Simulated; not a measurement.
# Geometry relaxation, with input and output: HF

- system: HF
- method: RKS PBE0-D4/def2-TZVP

Figures and captions count atoms from 1; the log counts them from 0 in places.

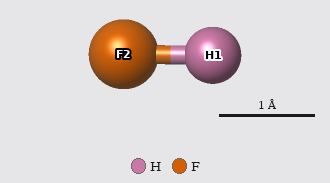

**Figure 1.** The input geometry (ball-and-stick view, seen on its broad side; atoms are numbered from 1 in the order of the input).

### Input file
```yaml
crystal:
  periodic: [false, false, false]
  atoms:
    - {symbol: H, position_ang: [-0.957549, 0.751182, 1.442564]}
    - {symbol: F, position_ang: [-0.423363, 0.999486, 2.180272]}
basis:
  gaussian: {orbitals: def2-TZVP}
hamiltonian: {xc: pbe0, dispersion: d4}
relax: {f_tol: 0.005, max_steps: 200}
```

Command:
```bash
dft run in.yaml --threads 8 --pin off --events-out ev --progress --plain --max-ram 19148MiB
```

### The program's output
```
Functional definition: PBE0
  name "PBE0"
  cite "Adamo & Barone, J. Chem. Phys. 110, 6158 (1999) doi:10.1063/1.478522"
  cite "Perdew, Burke & Ernzerhof, Phys. Rev. Lett. 77, 3865 (1996) doi:10.1103/PhysRevLett.77.3865"
  parent pbe
  parameter a = 0.25
  parameter kappa = 0.804
  parameter beta = 0.06672455060314922
  exchange = (1 - a)*pbe_x(kappa = kappa, mu = beta*pi^2/3) + a*exact_x
  correlation = pbe_c(beta = beta)
200 factors; their error is unknown
mean field evaluation 1: about -2730.4017 eV, gradient 3.1e1 eV
mean field evaluation 2: about -2729.0498 eV, gradient 4.6e1 eV
mean field evaluation 4: about -2731.7725 eV, gradient 1.4e-1 eV
mean field evaluation 8: about -2731.7852 eV, gradient 1.1e-2 eV
mean field -2731.78519388 eV, -100.3912542047 hartree, gradient 6.8e-6 eV, S^2 0.000000; 0 other end points of the search recorded, 0 dependent functions left out
the calculation of the forces begins
reference -2731.78520266 eV, -100.3912545274 hartree; 5, 5 occupied and 32, 32 virtual orbitals, 200 factors
relax step   1: F+E_penalty+E_count = -2731.78671503 eV  Δ(F+E_penalty+E_count) = +0.000e0 eV  max|allowed force component| = 1.044e0 eV/Å  Δτ_max = 0.0000 Å  (21 SCF iters, accepted)
these checks for a lower state are left out or cut short: starts, cluster_reference, orbital_swaps, neighbouring_geometries, increment
200 factors; their error is unknown
mean field evaluation 16: about -2731.7882 eV, gradient 3.8e-3 eV
mean field -2731.80089286 eV, -100.3918311316 hartree, gradient 2.4e-5 eV, S^2 0.000000; 0 other end points of the search recorded, 0 dependent functions left out
the calculation of the forces begins
reference -2731.80090138 eV, -100.3918314445 hartree; 5, 5 occupied and 32, 32 virtual orbitals, 200 factors
relax step   2: F+E_penalty+E_count = -2731.80240786 eV  Δ(F+E_penalty+E_count) = -1.569e-2 eV  max|allowed force component| = 2.413e-1 eV/Å  Δτ_max = 0.0094 Å  (25 SCF iters, accepted)
these checks for a lower state are left out or cut short: starts, cluster_reference, orbital_swaps, neighbouring_geometries, increment
200 factors; their error is unknown
mean field -2731.80169674 eV, -100.3918606735 hartree, gradient 2.5e-5 eV, S^2 0.000000; 0 other end points of the search recorded, 0 dependent functions left out
the calculation of the forces begins
reference -2731.80170517 eV, -100.3918609834 hartree; 5, 5 occupied and 32, 32 virtual orbitals, 200 factors
relax step   3: F+E_penalty+E_count = -2731.80320993 eV  Δ(F+E_penalty+E_count) = -8.021e-4 eV  max|allowed force component| = 1.574e-2 eV/Å  Δτ_max = 0.0028 Å  (25 SCF iters, accepted)
these checks for a lower state are left out or cut short: starts, cluster_reference, orbital_swaps, neighbouring_geometries, increment
200 factors; their error is unknown
mean field evaluation 32: about -2731.7890 eV, gradient 2.0e-5 eV
mean field -2731.80169954 eV, -100.3918607765 hartree, gradient 2.5e-5 eV, S^2 0.000000; 0 other end points of the search recorded, 0 dependent functions left out
the calculation of the forces begins
reference -2731.80170798 eV, -100.3918610866 hartree; 5, 5 occupied and 32, 32 virtual orbitals, 200 factors
relax step   4: F+E_penalty+E_count = -2731.80321287 eV  Δ(F+E_penalty+E_count) = -2.948e-6 eV  max|allowed force component| = 5.358e-3 eV/Å  Δτ_max = 0.0002 Å  (25 SCF iters, accepted)
these checks for a lower state are left out or cut short: starts, cluster_reference, orbital_swaps, neighbouring_geometries, increment
200 factors; their error is unknown
mean field -2731.80169997 eV, -100.3918607921 hartree, gradient 2.5e-5 eV, S^2 0.000000; 0 other end points of the search recorded, 0 dependent functions left out
the calculation of the forces begins
reference -2731.80170840 eV, -100.3918611022 hartree; 5, 5 occupied and 32, 32 virtual orbitals, 200 factors
relax step   5: F+E_penalty+E_count = -2731.80321326 eV  Δ(F+E_penalty+E_count) = -3.875e-7 eV  max|allowed force component| = 3.410e-6 eV/Å  Δτ_max = 0.0001 Å  (25 SCF iters, accepted)
200 factors; their error is unknown
mean field evaluation 64: about -2731.8017 eV, gradient 1.7e-4 eV
```

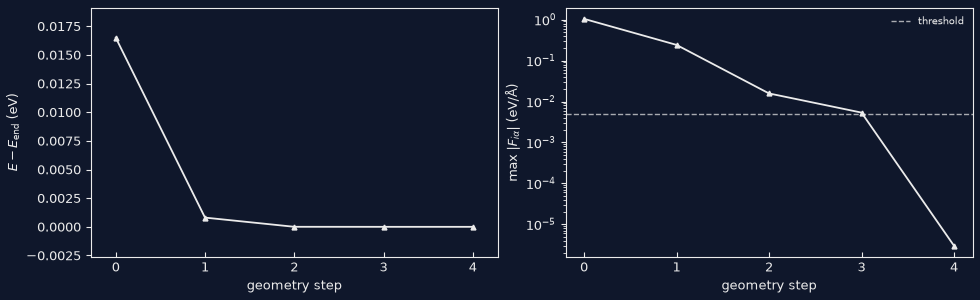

**Figure 2.** Progress of the relaxation, step by step (the first geometry is step 0 here and step 1 in the log). The largest moves after the best rigid fit, 0.012 Å, are those of H1 and F2. Largest moves by element: F 0.012 Å, H 0.012 Å. Among the contacts that change: H1–F2 0.944 → 0.920 Å. The energy falls by 0.016 eV in 4 geometry steps. Largest force component: 1 eV/Å at the start, under 0.0001 eV/Å at the end. (Atoms are counted from 1 in the order of the input.)

```
mean field -2731.80169997 eV, -100.3918607921 hartree, gradient 2.5e-5 eV, S^2 0.000000; 1 other end points of the search recorded, 0 dependent functions left out
the calculation of the forces begins
reference -2731.80170840 eV, -100.3918611022 hartree; 5, 5 occupied and 32, 32 virtual orbitals, 200 factors
Total energy: -2731.80322170 eV, -100.3919167147 hartree
Atom 0 at    -0.950761     0.754337     1.451938 Å, force     0.000002     0.000001     0.000003 eV/Å
Atom 1 at    -0.430151     0.996331     2.170898 Å, force    -0.000002    -0.000001    -0.000003 eV/Å
Dipole moment:    -0.226805    -0.105425    -0.313217 e Å
```

### Trajectory as extended XYZ (Å, eV, eV/Å), 5 frames, from step=1 to step=5
```
2
Properties=species:S:1:pos:R:3:forces:R:3 step=1 energy=-2731.78672
H    -0.9575    0.7512    1.4426    0.7561   0.3515   1.0442
F    -0.4234    0.9995    2.1803   -0.7561  -0.3515  -1.0442
2
Properties=species:S:1:pos:R:3:forces:R:3 step=2 energy=-2731.80241
H    -0.9522    0.7537    1.4499    0.1747   0.0812   0.2413
F    -0.4287    0.9970    2.1729   -0.1747  -0.0812  -0.2413
2
Properties=species:S:1:pos:R:3:forces:R:3 step=3 energy=-2731.80321
H    -0.9507    0.7544    1.4521   -0.0114  -0.0053  -0.0157
F    -0.4302    0.9963    2.1708    0.0114   0.0053   0.0157
2
Properties=species:S:1:pos:R:3:forces:R:3 step=4 energy=-2731.80321
H    -0.9508    0.7543    1.4519    0.0039   0.0018   0.0054
F    -0.4301    0.9963    2.1709   -0.0039  -0.0018  -0.0054
2
Properties=species:S:1:pos:R:3:forces:R:3 step=5 energy=-2731.80321
H    -0.9508    0.7543    1.4519    0.0000   0.0000   0.0000
F    -0.4302    0.9963    2.1709    0.0000   0.0000   0.0000
```

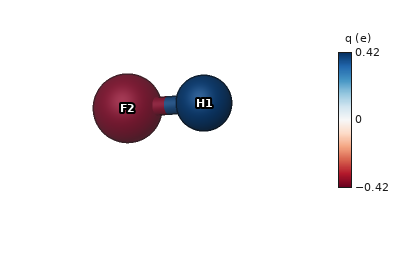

**Figure 3.** Mulliken charges, as the colour of each atom (ball-and-stick view, seen at a tilt; atoms are numbered from 1 in the order of the input). By element: H +0.40 and F −0.40 e.

### Summary

```json
{"quantity": "outcome", "value": "converged"}
{"quantity": "total energy", "value": "−2731.8032 eV"}
{"quantity": "mean-field energy", "value": "−2731.8017 eV"}
{"quantity": "dispersion energy", "value": "−0.0015 eV"}
{"quantity": "SCF solution under orbital rotations", "value": "stable"}
{"quantity": "largest force (length of the vector) at the end", "value": "under 0.001 eV/Å"}
{"quantity": "dipole moment", "value": "1.93 D"}
{"quantity": "hardware", "value": "8 threads of Arm Neoverse V2, 23 GiB of memory available, shared host"}
{"quantity": "peak memory", "value": "0.6 GiB"}
```

Timing: the PBE0-D4/def2-TZVP relaxation behind this (2 atoms in its input) took 0.5 s of wall time on 8 threads of Arm Neoverse V2. The machine was shared with other jobs. The program was a development build.
